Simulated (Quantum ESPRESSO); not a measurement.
**E(M) of CaCo2P2**

Aim: the energy of CaCo2P2 as a function of the total spin moment of its primitive cell.

Main program and level: Quantum ESPRESSO 7.5; LDA; plane waves with GBRV 1.5 LDA potentials, no spin-orbit coupling.

**1. Starting point**

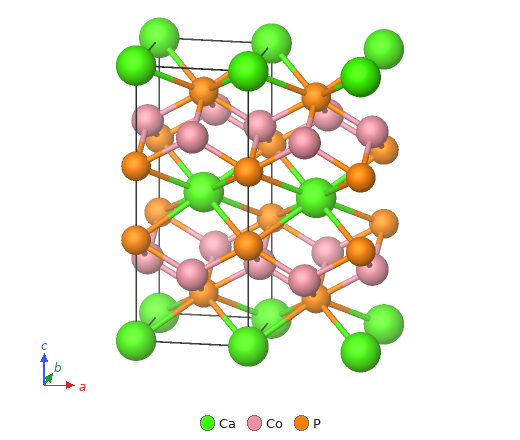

The cell as given, slightly off an axis (calcium green, cobalt pink, phosphorus orange). 2×1×1 cells are drawn. This picture shows the conventional cell, with its axes. Some periodic images of atoms are drawn too.

The cell comes from Materials Project 2023-11-01, a database of computed structures, and need not be the stable phase.

**2. The free run**

The input, pw.in:

```
&CONTROL
  calculation = 'scf'
  prefix = 'pwscf'
  outdir = './tmp'
  pseudo_dir = './pseudo'
  disk_io = 'nowf'
/
&SYSTEM
  ibrav = 0
  nat = 5
  ntyp = 3
  ecutwfc = 40
  ecutrho = 280
  nbnd = 39
  occupations = 'smearing'
  smearing = 'fd'
  degauss = 0.00734986
  nspin = 2
  starting_magnetization(1) = 0
  starting_magnetization(2) = 0.1176
  starting_magnetization(3) = 0
/
&ELECTRONS
  conv_thr = 1d-08
  electron_maxstep = 150
  mixing_beta = 0.3
/
ATOMIC_SPECIES
Ca     40.0780 ca_lda_v1.uspp.F.UPF
Co     58.9332 co_lda_v1.2.uspp.F.UPF
P      30.9738 p_lda_v1.5.uspp.F.UPF
CELL_PARAMETERS bohr
  -3.6334921429    3.6334921429    8.9949861890
   3.6334921429   -3.6334921429    8.9949861890
   3.6334921429    3.6334921429   -8.9949861890
ATOMIC_POSITIONS crystal
Ca      0.0000000000    0.0000000000    0.0000000000
Co      0.2500000000    0.7500000000    0.5000000000
Co      0.7500000000    0.2500000000    0.5000000000
P       0.6343299000    0.6343299000    0.0000000000
P       0.3656701000    0.3656701000    0.0000000000
K_POINTS automatic
10 10 10 0 0 0
```

The run is started by

```console
OMP_NUM_THREADS=1 mpirun -n 4 pw.x -nk 4 -in pw.in > pw.out
```

Log:

```text
Program PWSCF v.7.5 starts

     Message from routine setup:
     using ibrav=0 with symmetry is DISCOURAGED, use correct ibrav instead

     K-points division:     npool     =       4
     Subspace diagonalization in iterative solution of the eigenvalue problem:

     G-vector sticks info
     --------------------
     sticks:   dense  smooth     PW     G-vecs:    dense   smooth      PW
     Sum        2065    1169    425                37631    16257    3549

     Using Slab Decomposition

     bravais-lattice index     =            0
     lattice parameter (alat)  =      10.3593  a.u.
     unit-cell volume          =     475.0168 (a.u.)^3
     number of atoms/cell      =            5
     number of atomic types    =            3
     number of electrons       =        54.00
     number of Kohn-Sham states=           39
     kinetic-energy cutoff     =      40.0000  Ry
     charge density cutoff     =     280.0000  Ry
     scf convergence threshold =      1.0E-08
     mixing beta               =       0.3000
     number of iterations used =            8  plain     mixing
     Exchange-correlation=  SLA  PZ   NOGX NOGC
                           (   1   1   0   0   0   0   0)

     celldm(1)=  10.359262  celldm(2)=   0.000000  celldm(3)=   0.000000
     celldm(4)=   0.000000  celldm(5)=   0.000000  celldm(6)=   0.000000

     crystal axes: (cart. coord. in units of alat)
               a(1) = (  -0.350748   0.350748   0.868304 )
               a(2) = (   0.350748  -0.350748   0.868304 )
               a(3) = (   0.350748   0.350748  -0.868304 )

     reciprocal axes: (cart. coord. in units 2 pi/alat)
               b(1) = ( -0.000000  1.425524  0.575835 )
               b(2) = (  1.425524 -0.000000  0.575835 )
               b(3) = (  1.425524  1.425524  0.000000 )

     PseudoPot. # 1 for Ca read from file:
     ca_lda_v1.uspp.F.UPF
     Pseudo is Ultrasoft + core correction, Zval = 10.0
     Generated by new atomic code, or converted to UPF format
     Using radial grid of  845 points,  6 beta functions with:
                l(1) =   0
                l(2) =   0
                l(3) =   1
                l(4) =   1
                l(5) =   2
                l(6) =   2
     Q(r) pseudized with  8 coefficients,  rinner =    1.500   1.500   1.500
                                                       1.500   1.500

     PseudoPot. # 2 for Co read from file:
     co_lda_v1.2.uspp.F.UPF
     Pseudo is Ultrasoft + core correction, Zval = 17.0
     Generated by new atomic code, or converted to UPF format
     Using radial grid of  863 points,  6 beta functions with:
                l(1) =   0
                l(2) =   0
                l(3) =   1
                l(4) =   1
                l(5) =   2
                l(6) =   2
     Q(r) pseudized with  8 coefficients,  rinner =    1.200   1.200   1.200
                                                       1.200   1.200

     PseudoPot. # 3 for P  read from file:
     p_lda_v1.5.uspp.F.UPF
     Pseudo is Ultrasoft + core correction, Zval =  5.0
     Generated by new atomic code, or converted to UPF format
     Using radial grid of  903 points,  6 beta functions with:
                l(1) =   0
                l(2) =   0
                l(3) =   1
                l(4) =   1
                l(5) =   2
                l(6) =   2
     Q(r) pseudized with  8 coefficients,  rinner =    1.300   1.300   1.300
                                                       1.300   1.300

     atomic species   valence    mass     pseudopotential
     Ca               10.00    40.07800     Ca( 1.00)
     Co               17.00    58.93320     Co( 1.00)
     P                 5.00    30.97380     P ( 1.00)

     Starting magnetic structure
     atomic species   magnetization
     Ca              0.000
     Co              0.118
     P               0.000

     16 Sym. Ops., with inversion, found

   Cartesian axes

     site n.     atom                  positions (alat units)
         1        Ca     tau(   1) = (   0.0000000   0.0000000   0.0000000  )
         2        Co     tau(   2) = (   0.3507482   0.0000000   0.4341519  )
         3        Co     tau(   3) = (   0.0000000   0.3507482   0.4341519  )
         4        P      tau(   4) = (   0.0000000   0.0000000   1.1015821  )
         5        P      tau(   5) = (   0.0000000   0.0000000   0.6350255  )

     number of k points=   102  Fermi-Dirac smearing, width (Ry)=  0.0073

     Number of k-points >= 100: set verbosity='high' to print them.

     Dense  grid:    37631 G-vectors     FFT dimensions: (  60,  60,  60)

     Smooth grid:    16257 G-vectors     FFT dimensions: (  45,  45,  45)

     Check: negative core charge=   -0.000022
     Generating pointlists ...
     new r_m :   0.2261 (alat units)  2.3423 (a.u.) for type    1
     new r_m :   0.1667 (alat units)  1.7272 (a.u.) for type    2
     new r_m :   0.1667 (alat units)  1.7272 (a.u.) for type    3

     Initial potential from superposition of free atoms

     starting charge      51.9950, renormalised to      54.0000
     Starting wfcs are   44 randomized atomic wfcs

     Self-consistent Calculation

     iteration #  1     ecut=    40.00 Ry     beta= 0.30
     Davidson diagonalization with overlap
     ethr =  1.00E-02,  avg # of iterations =  4.6

     total energy              =    -694.86603109 Ry
     estimated scf accuracy    <      21.96741104 Ry

     total magnetization       =     2.02 Bohr mag/cell
     absolute magnetization    =     2.32 Bohr mag/cell

     iteration #  2     ecut=    40.00 Ry     beta= 0.30
     Davidson diagonalization with overlap
     ethr =  1.00E-02,  avg # of iterations =  3.0

     total energy              =    -701.81334159 Ry
     estimated scf accuracy    <      27.86751211 Ry

     total magnetization       =     0.16 Bohr mag/cell
     absolute magnetization    =     0.24 Bohr mag/cell

     iteration #  3     ecut=    40.00 Ry     beta= 0.30
     Davidson diagonalization with overlap
     ethr =  1.00E-02,  avg # of iterations =  2.0

     total energy              =    -702.58053895 Ry
     estimated scf accuracy    <       3.03090346 Ry

     total magnetization       =     0.85 Bohr mag/cell
     absolute magnetization    =     0.97 Bohr mag/cell

     [... further iterations left out ...]

     iteration # 13     ecut=    40.00 Ry     beta= 0.30
     Davidson diagonalization with overlap
     ethr =  7.08E-08,  avg # of iterations =  1.5

     total energy              =    -703.07930376 Ry
     estimated scf accuracy    <       0.00000422 Ry

     total magnetization       =     0.90 Bohr mag/cell
     absolute magnetization    =     0.96 Bohr mag/cell

     iteration # 14     ecut=    40.00 Ry     beta= 0.30
     Davidson diagonalization with overlap
     ethr =  7.82E-09,  avg # of iterations =  1.7

     total energy              =    -703.07930420 Ry
     estimated scf accuracy    <       0.00000052 Ry

     total magnetization       =     0.89 Bohr mag/cell
     absolute magnetization    =     0.96 Bohr mag/cell

     iteration # 15     ecut=    40.00 Ry     beta= 0.30
     Davidson diagonalization with overlap
     ethr =  9.63E-10,  avg # of iterations =  2.1

     total energy              =    -703.07930433 Ry
     estimated scf accuracy    <       0.00000003 Ry

     total magnetization       =     0.89 Bohr mag/cell
     absolute magnetization    =     0.96 Bohr mag/cell

     iteration # 16     ecut=    40.00 Ry     beta= 0.30
     Davidson diagonalization with overlap
     ethr =  5.88E-11,  avg # of iterations =  4.5

     Magnetic moment per site  (integrated on atomic sphere of radius R)
     atom   1 (R=0.226)  charge=  8.5409  magn=  0.0062
     atom   2 (R=0.167)  charge= 15.1071  magn=  0.4278
     atom   3 (R=0.167)  charge= 15.1071  magn=  0.4278
     atom   4 (R=0.167)  charge=  2.5191  magn=  0.0038
     atom   5 (R=0.167)  charge=  2.5191  magn=  0.0038

     End of self-consistent calculation

     Number of k-points >= 100: set verbosity='high' to print the bands.

     the Fermi energy is    13.3334 ev

!    total energy              =    -703.07930458 Ry
     estimated scf accuracy    <          8.2E-09 Ry
     smearing contrib. (-TS)   =      -0.00886088 Ry
     internal energy E=F+TS    =    -703.07044370 Ry

     The total energy is F=E-TS. E is the sum of the following terms:
     one-electron contribution =    -496.62095350 Ry
     hartree contribution      =     274.93394453 Ry
     xc contribution           =     -88.59974875 Ry
     ewald contribution        =    -392.78368599 Ry

     total magnetization       =     0.89 Bohr mag/cell
     absolute magnetization    =     0.95 Bohr mag/cell

     convergence has been achieved in  16 iterations

=------------------------------------------------------------------------------=
   JOB DONE.
=------------------------------------------------------------------------------=
```

Run time: 2.5 min. Hardware: 4 MPI ranks of AMD EPYC 7R13 (Zen 3), shared host; peak memory 0.72 GiB; 9.8 min of CPU time.

Spin moment in the atom's sphere by atom:

```
atom  spin moment in the atom's sphere (μB)
 Ca1                                  0.006
 Co2                                  0.428
 Co3                                  0.428
  P4                                  0.004
  P5                                  0.004
```

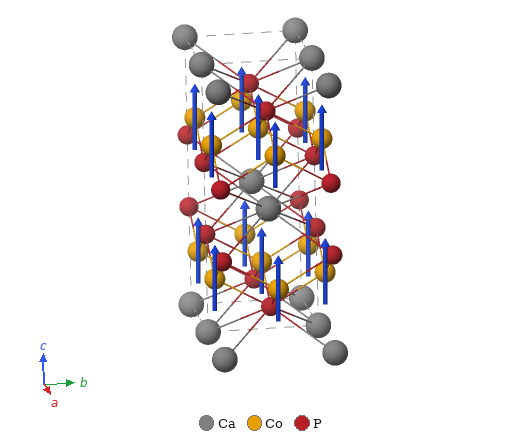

Spin moment in the atom's sphere as arrows, the longest 0.428 μB. Up and down stand for the sign. Arrows give size and sign along the axis of quantisation, drawn up and down the page. 2×1×1 conventional cells are drawn. Some periodic images of atoms are drawn too.

Numbers from this step:

```
smearing term TS       : 0.1206 eV
magnetization          : 0.886 μB
absolute magnetization : 0.952 μB
final state            : ferromagnetic
```

**3. Moment fixed at 0 μB**

The two spin channels are filled to separate Fermi energies, so that the total moment meets the target. Half of the up one less the down one is the slope dE/dM.

pw.in: that of step 2 with these lines changed.

```diff
@@ -13,3 +13,3 @@
   ecutrho = 280
-  nbnd = 39
+  nbnd = 38
   occupations = 'smearing'
@@ -19,4 +19,5 @@
   starting_magnetization(1) = 0
-  starting_magnetization(2) = 0.1176
+  starting_magnetization(2) = 0.0059
   starting_magnetization(3) = 0
+  tot_magnetization = 0
 /
```

Log:

```text
     [... lines left out ...]
Program PWSCF v.7.5 starts
     [... lines left out ...]
     number of atoms/cell      =            5
     [... lines left out ...]
     number of electrons       =        54.00 (up:  27.00, down:  27.00)
     number of Kohn-Sham states=           38
     kinetic-energy cutoff     =      40.0000  Ry
     charge density cutoff     =     280.0000  Ry
     scf convergence threshold =      1.0E-08
     [... lines left out ...]
     16 Sym. Ops., with inversion, found
     [... lines left out ...]
     number of k points=   102  Fermi-Dirac smearing, width (Ry)=  0.0073
     [... lines left out ...]
     iteration # 16     ecut=    40.00 Ry     beta= 0.30
     [... lines left out ...]
     Magnetic moment per site  (integrated on atomic sphere of radius R)
     atom   1 (R=0.226)  charge=  8.5400  magn= -0.0000
     atom   2 (R=0.167)  charge= 15.1093  magn=  0.0000
     atom   3 (R=0.167)  charge= 15.1093  magn=  0.0000
     atom   4 (R=0.167)  charge=  2.5179  magn= -0.0000
     atom   5 (R=0.167)  charge=  2.5179  magn= -0.0000
     [... lines left out ...]
     the spin up/dw Fermi energies are    13.3417   13.3417 ev
!    total energy              =    -703.07867194 Ry
     estimated scf accuracy    <          8.1E-10 Ry
     smearing contrib. (-TS)   =      -0.01158306 Ry
     [... lines left out ...]
     total magnetization       =     0.00 Bohr mag/cell
     absolute magnetization    =     0.00 Bohr mag/cell
     convergence has been achieved in  16 iterations
```

Run time: 2.4 min. Hardware: 4 MPI ranks; peak memory 0.71 GiB.

This step gave:

```yaml
magnetization: 0 μB
absolute_magnetization: 0 μB
half_the_difference_of_the_two_fermi_energies: 0 meV
largest_moment: 0 μB
```

**4. Moment fixed at 0.348 μB**

pw.in: that of step 3 with these lines changed.

```diff
@@ -19,5 +19,5 @@
   starting_magnetization(1) = 0
-  starting_magnetization(2) = 0.0059
+  starting_magnetization(2) = 0.0102
   starting_magnetization(3) = 0
-  tot_magnetization = 0
+  tot_magnetization = 0.348
 /
```

Log:

```text
     [... lines left out ...]
Program PWSCF v.7.5 starts
     [... lines left out ...]
     number of atoms/cell      =            5
     [... lines left out ...]
     number of electrons       =        54.00 (up:  27.17, down:  26.83)
     number of Kohn-Sham states=           38
     kinetic-energy cutoff     =      40.0000  Ry
     charge density cutoff     =     280.0000  Ry
     scf convergence threshold =      1.0E-08
     [... lines left out ...]
     16 Sym. Ops., with inversion, found
     [... lines left out ...]
     number of k points=   102  Fermi-Dirac smearing, width (Ry)=  0.0073
     [... lines left out ...]
     iteration # 16     ecut=    40.00 Ry     beta= 0.30
     [... lines left out ...]
     Magnetic moment per site  (integrated on atomic sphere of radius R)
     atom   1 (R=0.226)  charge=  8.5401  magn=  0.0004
     atom   2 (R=0.167)  charge= 15.1089  magn=  0.1740
     atom   3 (R=0.167)  charge= 15.1089  magn=  0.1740
     atom   4 (R=0.167)  charge=  2.5181  magn=  0.0003
     atom   5 (R=0.167)  charge=  2.5181  magn=  0.0003
     [... lines left out ...]
     the spin up/dw Fermi energies are    13.3278   13.3536 ev
!    total energy              =    -703.07885189 Ry
     estimated scf accuracy    <          8.1E-10 Ry
     smearing contrib. (-TS)   =      -0.01109399 Ry
     [... lines left out ...]
     total magnetization       =     0.35 Bohr mag/cell
     absolute magnetization    =     0.38 Bohr mag/cell
     convergence has been achieved in  16 iterations
```

Elapsed: 2.4 min, on 4 MPI ranks; peak memory 0.71 GiB; 9.7 min of CPU time.

Spin moment in the atom's sphere by atom:

```
atom  spin moment in the atom's sphere (μB)
 Ca1                                  0.000
 Co2                                  0.174
 Co3                                  0.174
  P4                                  0.000
  P5                                  0.000
```

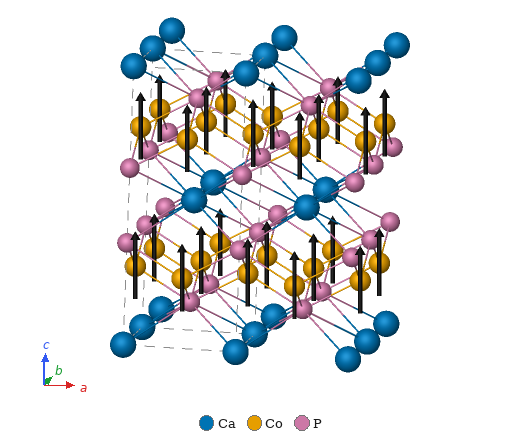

Spin moment in the atom's sphere as arrows, the longest 0.174 μB. Up and down stand for the sign. Arrows give size and sign along the axis of quantisation, drawn up and down the page. 2×2×1 conventional cells are drawn. Some periodic images of atoms are drawn too.

This step gave:

| Quantity | Value |
| --- | --- |
| magnetization | 0.348 μB |
| absolute magnetization | 0.384 μB |
| half the difference of the two Fermi energies | -12.9 meV |

**5. Moment fixed at 0.695 μB**

pw.in: that of step 4 with these lines changed.

```diff
@@ -19,5 +19,5 @@
   starting_magnetization(1) = 0
-  starting_magnetization(2) = 0.0102
+  starting_magnetization(2) = 0.0204
   starting_magnetization(3) = 0
-  tot_magnetization = 0.348
+  tot_magnetization = 0.695
 /
```

Log:

```text
     [... lines left out ...]
Program PWSCF v.7.5 starts
     [... lines left out ...]
     number of atoms/cell      =            5
     [... lines left out ...]
     number of electrons       =        54.00 (up:  27.35, down:  26.65)
     number of Kohn-Sham states=           38
     kinetic-energy cutoff     =      40.0000  Ry
     charge density cutoff     =     280.0000  Ry
     scf convergence threshold =      1.0E-08
     [... lines left out ...]
     16 Sym. Ops., with inversion, found
     [... lines left out ...]
     number of k points=   102  Fermi-Dirac smearing, width (Ry)=  0.0073
     [... lines left out ...]
     iteration # 15     ecut=    40.00 Ry     beta= 0.30
     [... lines left out ...]
     Magnetic moment per site  (integrated on atomic sphere of radius R)
     atom   1 (R=0.226)  charge=  8.5405  magn=  0.0030
     atom   2 (R=0.167)  charge= 15.1079  magn=  0.3410
     atom   3 (R=0.167)  charge= 15.1079  magn=  0.3410
     atom   4 (R=0.167)  charge=  2.5186  magn=  0.0019
     atom   5 (R=0.167)  charge=  2.5186  magn=  0.0019
     [... lines left out ...]
     the spin up/dw Fermi energies are    13.3255   13.3489 ev
!    total energy              =    -703.07921074 Ry
     estimated scf accuracy    <          5.6E-09 Ry
     smearing contrib. (-TS)   =      -0.00978704 Ry
     [... lines left out ...]
     total magnetization       =     0.69 Bohr mag/cell
     absolute magnetization    =     0.76 Bohr mag/cell
     convergence has been achieved in  15 iterations
```

Wall time 2.3 min (4 MPI ranks); peak memory 0.72 GiB; 9.4 min of CPU time.

This step gave:

* magnetization: 0.695 μB
* absolute magnetization: 0.756 μB
* half the difference of the two Fermi energies: -11.7 meV
* largest moment: 0.3410 μB

**6. E(M)**

The runs not shown differ in the target, the start and the number of states alone. The point at 0.89 μB is the free run, entered with slope zero.

Energy over the lowest against total spin moment:

```csv
total spin moment (μB a cell),energy over the lowest (meV a cell)
0.000,8.61
0.348,6.16
0.695,1.28
0.886,0
1.043,1.24
1.391,17.8
1.739,63.5
2.086,145
```

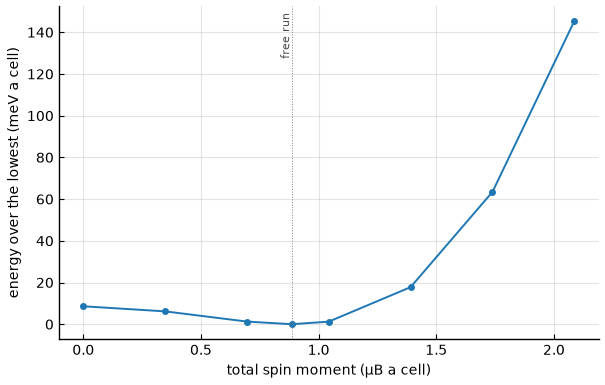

Energy over the lowest against total spin moment.

dE/dM against total spin moment:

| total spin moment (μB a cell) | dE/dM (meV/μB) |
| --- | --- |
| 0.000 | -0.00939 |
| 0.348 | -12.9 |
| 0.695 | -11.7 |
| 0.886 | 0 |
| 1.043 | 17.2 |
| 1.391 | 84.5 |
| 1.739 | 181 |
| 2.086 | 291 |

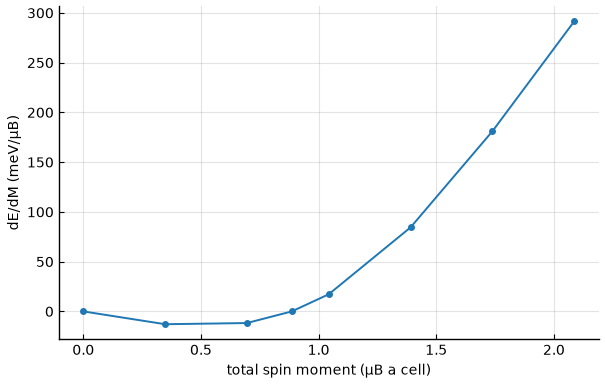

dE/dM against total spin moment.

Table of largest site moment by total spin moment:

```csv
total spin moment (μB a cell),largest site moment (μB)
0.000,7.4e-6
0.348,0.174
0.695,0.341
0.886,0.428
1.043,0.496
1.391,0.634
1.739,0.761
2.086,0.883
```

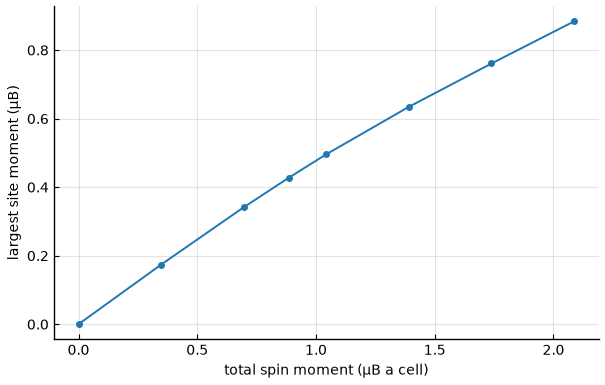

Largest site moment, plotted against total spin moment.

**7. Outcome**

| Quantity | Value |
| --- | --- |
| moment of the free run | 0.89 μB a cell |
| energy at zero total moment | 8.61 meV a cell over the lowest |
| ΔE/ΔM² from the lowest point to 1.04 and to 0.69 μB | 50 and 35 meV/μB² |

In words: At zero total moment the site moments vanish, so the 8.6 meV a cell is the energy of forming them. The points show one minimum alone. All runs start parallel; opposed orders may lie lower. Energies are free energies at an electronic temperature of 1160 K, which lowers moments and differences where the moments are itinerant.

[Logs and program files are shortened in this print: banners, set-up blocks, solver, clock and traceback lines can be left out without a mark of their own.]

[Logs are printed without paths, hosts, clocks, repeated set-up lines and the standing remarks that a program may print on its own settings, such as how far it seeks lower states.]

[Hosts, paths, dates, database ids (printed as entryN), source tags and the programs' standing remarks are cut or masked in the printed files.]

[Where a cell is said to come from a database of computed structures, the database is the Materials Project.]
